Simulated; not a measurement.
# C2H6BN: Born-Oppenheimer dynamics

Aim: follow C2H6BN for 30 steps at constant energy (700 K) and see how far bonds stretch and how energy moves between motion and potential.

The runs use an electronic-structure code, Gaussian basis; r2SCAN/6-31G* with D4 dispersion.

## 1. Structure used throughout

The structure was relaxed beforehand with PBE0-D4 in a triple-zeta def2 set.

SMILES `CN1BC1`, 10 atoms, charge 0, spin multiplicity 1.

Atoms are counted from 1 here; the program's logs count them from 0.

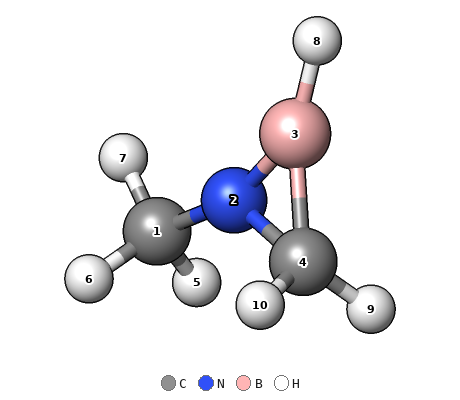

The structure; carbon grey, nitrogen blue, boron pink, hydrogen white; atoms are numbered from 1 in the order of the file.

## 2. Dynamics

File in.yaml:

```yaml
crystal:
  periodic: [false, false, false]
  atoms:
    - {symbol: C, position_ang: [-0.449893, 1.246109, 0.410721]}
    - {symbol: N, position_ang: [-0.126916, 0.003990, -0.199673]}
    - {symbol: B, position_ang: [-0.151025, -0.981570, -1.107097]}
    - {symbol: C, position_ang: [0.755221, -1.108469, 0.159762]}
    - {symbol: H, position_ang: [-0.886180, 1.090194, 1.403068]}
    - {symbol: H, position_ang: [0.445646, 1.864815, 0.531475]}
    - {symbol: H, position_ang: [-1.168942, 1.787283, -0.207028]}
    - {symbol: H, position_ang: [-0.618794, -1.339329, -2.134242]}
    - {symbol: H, position_ang: [0.456128, -1.705397, 1.023512]}
    - {symbol: H, position_ang: [1.827855, -0.908825, 0.122502]}
basis:
  gaussian: {orbitals: "6-31G*"}
hamiltonian: {xc: {name: r2SCAN}, dispersion: d4}
md: {timestep: 1 fs, n_steps: 30, ensemble: nve, temperature: 700, initial_velocities: maxwell_boltzmann, seed: 560}
```

Launch:

```bash
$ dft run in.yaml --threads 2 --pin off --events-out ev --progress --plain --max-ram 4352MiB
```

The log of the run:

```text
Functional definition: r2SCAN
  name "r2SCAN"
  cite "Furness, Kaplan, Ning, Perdew & Sun, J. Phys. Chem. Lett. 11, 8208 (2020) doi:10.1021/acs.jpclett.0c02405"
  cite "Furness, Kaplan, Ning, Perdew & Sun, J. Phys. Chem. Lett. 11, 9248 (2020) doi:10.1021/acs.jpclett.0c03077"
  parent r2scan
  parameter k0 = 0.174
  parameter k1 = 0.065
  parameter a1 = 4.9479
  exchange = r2scan_x(k0 = k0, k1 = k1, a1 = a1)
  correlation = r2scan_c
919 factors; their error is unknown
mean field evaluation 1: about -4327.9807 eV, gradient 5.2e1 eV
mean field evaluation 2: about -4316.2368 eV, gradient 8.7e1 eV
mean field evaluation 4: about -4334.3042 eV, gradient 3.8e0 eV
mean field evaluation 8: about -4334.2744 eV, gradient 3.6e-1 eV
mean field evaluation 16: about -4334.2746 eV, gradient 2.2e-5 eV
mean field -4334.27462096 eV, -159.2816544433 hartree, gradient 2.2e-5 eV, S^2 0.000000; 0 other end points of the search recorded, 0 dependent functions left out
the calculation of the forces begins
reference -4334.27462786 eV, -159.2816546968 hartree; 15, 15 occupied and 57, 57 virtual orbitals, 919 factors
md step     0: t =     0.00 fs  T =   700.0 K  F+E_penalty+E_count = -4334.31145355 eV  E_kin = 0.723856 eV  conserved = -4333.58759756 eV  (26 SCF iters)
these checks for a lower state are left out or cut short: starts, cluster_reference, orbital_swaps, neighbouring_geometries, increment
919 factors; their error is unknown
mean field -4334.16218271 eV, -159.2775224140 hartree, gradient 8.7e-6 eV, S^2 0.000000; 0 other end points of the search recorded, 0 dependent functions left out
the calculation of the forces begins
reference -4334.16218961 eV, -159.2775226676 hartree; 15, 15 occupied and 57, 57 virtual orbitals, 919 factors
md step     1: t =     1.00 fs  T =   597.7 K  F+E_penalty+E_count = -4334.19899131 eV  E_kin = 0.618078 eV  conserved = -4333.58091335 eV  (30 SCF iters, 3 dispersion substeps)
these checks for a lower state are left out or cut short: starts, cluster_reference, orbital_swaps, neighbouring_geometries, increment
919 factors; their error is unknown
mean field -4333.93940344 eV, -159.2693354268 hartree, gradient 9.4e-6 eV, S^2 0.000000; 0 other end points of the search recorded, 0 dependent functions left out
the calculation of the forces begins
reference -4333.93941035 eV, -159.2693356807 hartree; 15, 15 occupied and 57, 57 virtual orbitals, 919 factors
md step     2: t =     2.00 fs  T =   400.6 K  F+E_penalty+E_count = -4333.97619052 eV  E_kin = 0.414233 eV  conserved = -4333.56195781 eV  (30 SCF iters, 3 dispersion substeps)
[... from here on, the SCF cycles and remarks between the steps are left out ...]
md step     3: t =     3.00 fs  T =   335.8 K  F+E_penalty+E_count = -4333.90856880 eV  E_kin = 0.347211 eV  conserved = -4333.56135735 eV  (30 SCF iters, 3 dispersion substeps)
md step     4: t =     4.00 fs  T =   416.6 K  F+E_penalty+E_count = -4334.00814222 eV  E_kin = 0.430839 eV  conserved = -4333.57730367 eV  (30 SCF iters, 3 dispersion substeps)
md step     5: t =     5.00 fs  T =   454.3 K  F+E_penalty+E_count = -4334.05120310 eV  E_kin = 0.469763 eV  conserved = -4333.58144035 eV  (30 SCF iters, 3 dispersion substeps)
md step     6: t =     6.00 fs  T =   365.6 K  F+E_penalty+E_count = -4333.95275760 eV  E_kin = 0.378068 eV  conserved = -4333.57469003 eV  (30 SCF iters, 3 dispersion substeps)
md step     7: t =     7.00 fs  T =   223.2 K  F+E_penalty+E_count = -4333.79773428 eV  E_kin = 0.230781 eV  conserved = -4333.56695325 eV  (30 SCF iters, 3 dispersion substeps)
md step     8: t =     8.00 fs  T =   134.4 K  F+E_penalty+E_count = -4333.70183085 eV  E_kin = 0.138981 eV  conserved = -4333.56284955 eV  (30 SCF iters, 3 dispersion substeps)
md step     9: t =     9.00 fs  T =   158.2 K  F+E_penalty+E_count = -4333.72801775 eV  E_kin = 0.163610 eV  conserved = -4333.56440816 eV  (31 SCF iters, 3 dispersion substeps)
md step    10: t =    10.00 fs  T =   273.1 K  F+E_penalty+E_count = -4333.85266460 eV  E_kin = 0.282414 eV  conserved = -4333.57025016 eV  (31 SCF iters, 3 dispersion substeps)
md step    11: t =    11.00 fs  T =   398.4 K  F+E_penalty+E_count = -4333.98795943 eV  E_kin = 0.411977 eV  conserved = -4333.57598200 eV  (31 SCF iters, 3 dispersion substeps)
md step    12: t =    12.00 fs  T =   454.6 K  F+E_penalty+E_count = -4334.04875299 eV  E_kin = 0.470109 eV  conserved = -4333.57864370 eV  (30 SCF iters, 3 dispersion substeps)
md step    13: t =    13.00 fs  T =   411.0 K  F+E_penalty+E_count = -4334.00212462 eV  E_kin = 0.424969 eV  conserved = -4333.57715531 eV  (30 SCF iters, 3 dispersion substeps)
md step    14: t =    14.00 fs  T =   311.7 K  F+E_penalty+E_count = -4333.89084708 eV  E_kin = 0.322368 eV  conserved = -4333.56847947 eV  (31 SCF iters, 3 dispersion substeps)
md step    15: t =    15.00 fs  T =   279.3 K  F+E_penalty+E_count = -4333.85178670 eV  E_kin = 0.288818 eV  conserved = -4333.56296826 eV  (30 SCF iters, 3 dispersion substeps)
md step    16: t =    16.00 fs  T =   364.3 K  F+E_penalty+E_count = -4333.95131025 eV  E_kin = 0.376718 eV  conserved = -4333.57459218 eV  (30 SCF iters, 3 dispersion substeps)
md step    17: t =    17.00 fs  T =   437.0 K  F+E_penalty+E_count = -4334.03290910 eV  E_kin = 0.451911 eV  conserved = -4333.58099848 eV  (47 SCF iters, 3 dispersion substeps)
md step    18: t =    18.00 fs  T =   405.5 K  F+E_penalty+E_count = -4333.99368491 eV  E_kin = 0.419357 eV  conserved = -4333.57432826 eV  (30 SCF iters, 3 dispersion substeps)
md step    19: t =    19.00 fs  T =   334.6 K  F+E_penalty+E_count = -4333.91339796 eV  E_kin = 0.346020 eV  conserved = -4333.56737833 eV  (29 SCF iters, 3 dispersion substeps)
md step    20: t =    20.00 fs  T =   311.9 K  F+E_penalty+E_count = -4333.88978415 eV  E_kin = 0.322478 eV  conserved = -4333.56730595 eV  (29 SCF iters, 3 dispersion substeps)
md step    21: t =    21.00 fs  T =   343.7 K  F+E_penalty+E_count = -4333.92665508 eV  E_kin = 0.355444 eV  conserved = -4333.57121071 eV  (29 SCF iters, 3 dispersion substeps)
md step    22: t =    22.00 fs  T =   383.9 K  F+E_penalty+E_count = -4333.96982440 eV  E_kin = 0.396958 eV  conserved = -4333.57286657 eV  (30 SCF iters, 3 dispersion substeps)
md step    23: t =    23.00 fs  T =   409.7 K  F+E_penalty+E_count = -4333.99523705 eV  E_kin = 0.423705 eV  conserved = -4333.57153155 eV  (29 SCF iters, 3 dispersion substeps)
md step    24: t =    24.00 fs  T =   430.0 K  F+E_penalty+E_count = -4334.01812091 eV  E_kin = 0.444702 eV  conserved = -4333.57341877 eV  (29 SCF iters, 3 dispersion substeps)
md step    25: t =    25.00 fs  T =   419.8 K  F+E_penalty+E_count = -4334.01244037 eV  E_kin = 0.434056 eV  conserved = -4333.57838402 eV  (30 SCF iters, 3 dispersion substeps)
md step    26: t =    26.00 fs  T =   337.7 K  F+E_penalty+E_count = -4333.92356087 eV  E_kin = 0.349258 eV  conserved = -4333.57430301 eV  (29 SCF iters, 3 dispersion substeps)
md step    27: t =    27.00 fs  T =   248.6 K  F+E_penalty+E_count = -4333.82093015 eV  E_kin = 0.257043 eV  conserved = -4333.56388716 eV  (30 SCF iters, 3 dispersion substeps)
md step    28: t =    28.00 fs  T =   268.3 K  F+E_penalty+E_count = -4333.84415827 eV  E_kin = 0.277473 eV  conserved = -4333.56668555 eV  (29 SCF iters, 3 dispersion substeps)
md step    29: t =    29.00 fs  T =   371.9 K  F+E_penalty+E_count = -4333.95950993 eV  E_kin = 0.384530 eV  conserved = -4333.57498014 eV  (30 SCF iters, 3 dispersion substeps)
these checks for a lower state are left out or cut short: starts, cluster_reference, orbital_swaps, neighbouring_geometries, increment
919 factors; their error is unknown
mean field -4334.00727438 eV, -159.2718296379 hartree, gradient 9.7e-6 eV, S^2 0.000000; 0 other end points of the search recorded, 0 dependent functions left out
the calculation of the forces begins
reference -4334.00728133 eV, -159.2718298933 hartree; 15, 15 occupied and 57, 57 virtual orbitals, 919 factors
919 factors; their error is unknown
mean field evaluation 256: about -4334.0073 eV, gradient 2.9e-3 eV
mean field -4334.00727438 eV, -159.2718296379 hartree, gradient 9.8e-6 eV, S^2 0.000000; 1 other end points of the search recorded, 0 dependent functions left out
the calculation of the forces begins
reference -4334.00728133 eV, -159.2718298933 hartree; 15, 15 occupied and 57, 57 virtual orbitals, 919 factors
md step    30: t =    30.00 fs  T =   452.2 K  F+E_penalty+E_count = -4334.04419211 eV  E_kin = 0.467624 eV  conserved = -4333.57656783 eV  (46 SCF iters, 3 dispersion substeps)
Total energy: -4334.04419906 eV, -159.2731865950 hartree
Atom 0 at    -0.458451     1.214671     0.413709 Å, force    -0.962933     1.443949     2.168238 eV/Å
Atom 1 at    -0.102198     0.043715    -0.206087 Å, force     0.136906    -2.734676    -2.247403 eV/Å
Atom 2 at    -0.174873    -0.991078    -1.111841 Å, force    -0.173923     0.099630     1.120764 eV/Å
Atom 3 at     0.775320    -1.090244     0.142158 Å, force    -1.275892    -0.642180     0.904574 eV/Å
Atom 4 at    -1.209439     1.037131     1.284701 Å, force     1.052027     0.313786    -1.104776 eV/Å
Atom 5 at     0.455656     1.672823     0.832350 Å, force    -0.330745     0.226250     0.124212 eV/Å
Atom 6 at    -0.914654     1.915530    -0.294177 Å, force    -0.086034     0.002592     0.016795 eV/Å
Atom 7 at    -0.802328    -1.569134    -1.962773 Å, force     0.295605     0.551236     0.014394 eV/Å
Atom 8 at     0.484124    -1.684495     1.065256 Å, force     0.169320     0.548076    -0.856862 eV/Å
Atom 9 at     1.817105    -0.875717     0.128104 Å, force     1.175669     0.191338    -0.139935 eV/Å
Dipole moment:    -0.039639     0.245914     0.106959 e Å
```

It took 58 s on 2 threads of Arm Neoverse V2, shared host.

## 3. The trajectory

Every 2 steps, with energies from the start:

| time (fs) | T (K) | potential (meV) | conserved (meV) | B3–H8 (Å) |
| --- | --- | --- | --- | --- |
| 0.0 | 700 | 0.0 | 0.00 | 1.184 |
| 2.0 | 401 | 335.3 | 25.64 | 1.076 |
| 4.0 | 417 | 303.3 | 10.29 | 1.121 |
| 6.0 | 366 | 358.7 | 12.91 | 1.258 |
| 8.0 | 134 | 609.6 | 24.75 | 1.347 |
| 10.0 | 273 | 458.8 | 17.35 | 1.331 |
| 12.0 | 455 | 262.7 | 8.95 | 1.216 |
| 14.0 | 312 | 420.6 | 19.12 | 1.086 |
| 16.0 | 364 | 360.1 | 13.01 | 1.090 |
| 18.0 | 406 | 317.8 | 13.27 | 1.220 |
| 20.0 | 312 | 421.7 | 20.29 | 1.325 |
| 22.0 | 384 | 341.6 | 14.73 | 1.328 |
| 24.0 | 430 | 293.3 | 14.18 | 1.232 |
| 26.0 | 338 | 387.9 | 13.29 | 1.109 |
| 28.0 | 268 | 467.3 | 20.91 | 1.094 |
| 30.0 | 452 | 267.3 | 11.03 | 1.205 |

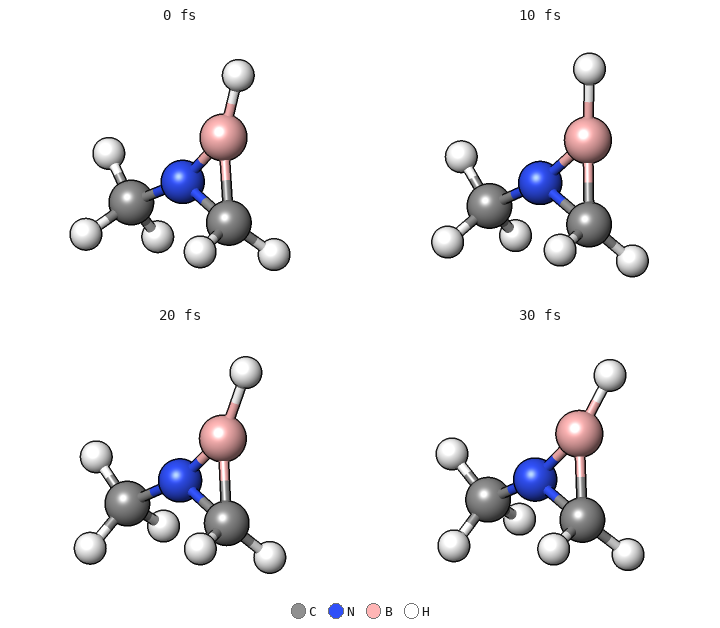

Four frames; sticks are those of the first frame.

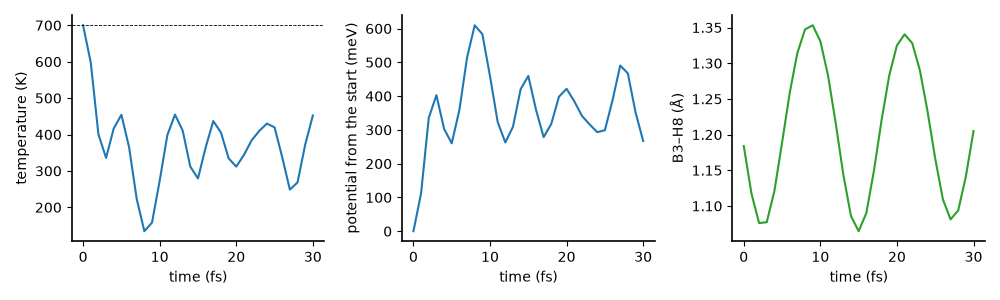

Temperature (the set value dashed), potential energy and the bond that swings most.

Positions (Å) and forces (eV/Å) at 30.0 fs:

```xyz
10

C    -0.458    1.215    0.414   -0.963    1.444    2.168
N    -0.102    0.044   -0.206    0.137   -2.735   -2.247
B    -0.175   -0.991   -1.112   -0.174    0.100    1.121
C     0.775   -1.090    0.142   -1.276   -0.642    0.905
H    -1.209    1.037    1.285    1.052    0.314   -1.105
H     0.456    1.673    0.832   -0.331    0.226    0.124
H    -0.915    1.916   -0.294   -0.086    0.003    0.017
H    -0.802   -1.569   -1.963    0.296    0.551    0.014
H     0.484   -1.684    1.065    0.169    0.548   -0.857
H     1.817   -0.876    0.128    1.176    0.191   -0.140
```

## 4. Outcome

```
                              quantity                          value
                                length             30 steps of 1.0 fs
     temperature, first and last frame                     700, 452 K
              temperature, second half  mean 362 K, from 249 to 452 K
                swing of the potential                        610 meV
largest change of the conserved energy                      26.24 meV
                        range of B3–H8               1.065 to 1.353 Å
```

What this shows: The temperature starts at 700 K and ranges from 134 to 700 K; in so small a system it swings widely. The conserved energy moves by 26.24 meV, 4.3 % of the potential's swing. B3–H8 swings most, by 0.29 Å; no bond breaks. A run of 30 fs gives no averages.
